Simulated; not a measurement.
# Electron bands of SnS₂

SnS₂, tetragonal, space group I4̄2d (No. 122), a = 5.926 Å and c = 9.822 Å. The bands below were computed with LDA (a plane-wave cutoff of 420 eV and 6 × 6 × 6 k-points). Dots are the computed points. Zero is the top of the valence band.

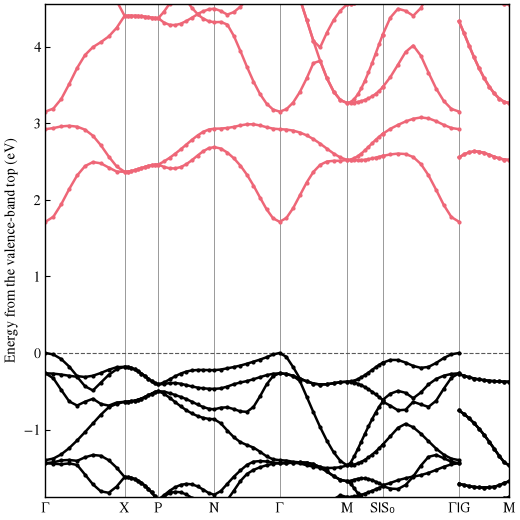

**Where on the path is the highest filled state?** At Γ.

**Where is the bottom of the conduction band?** At Γ.

**Is the gap on this path direct, and how large is it?** Direct, 1.71 eV.

LDA as a rule gives too small a gap, so the measured one is probably larger. Spin–orbit coupling is left out; with Sn in the crystal it would split and shift some of these bands, gaps included. SnS₂ normally takes another structure (P3̄m1).

Measured cost: 12 s on 1 × NVIDIA H100 80GB HBM3 (shared by up to 6 runs) with 2 threads of AMD EPYC 7R13 (Zen 3), shared host (SCF and bands, LDA, SnS2, 6 atoms, k-mesh 6×6×6, cutoff 420 eV).
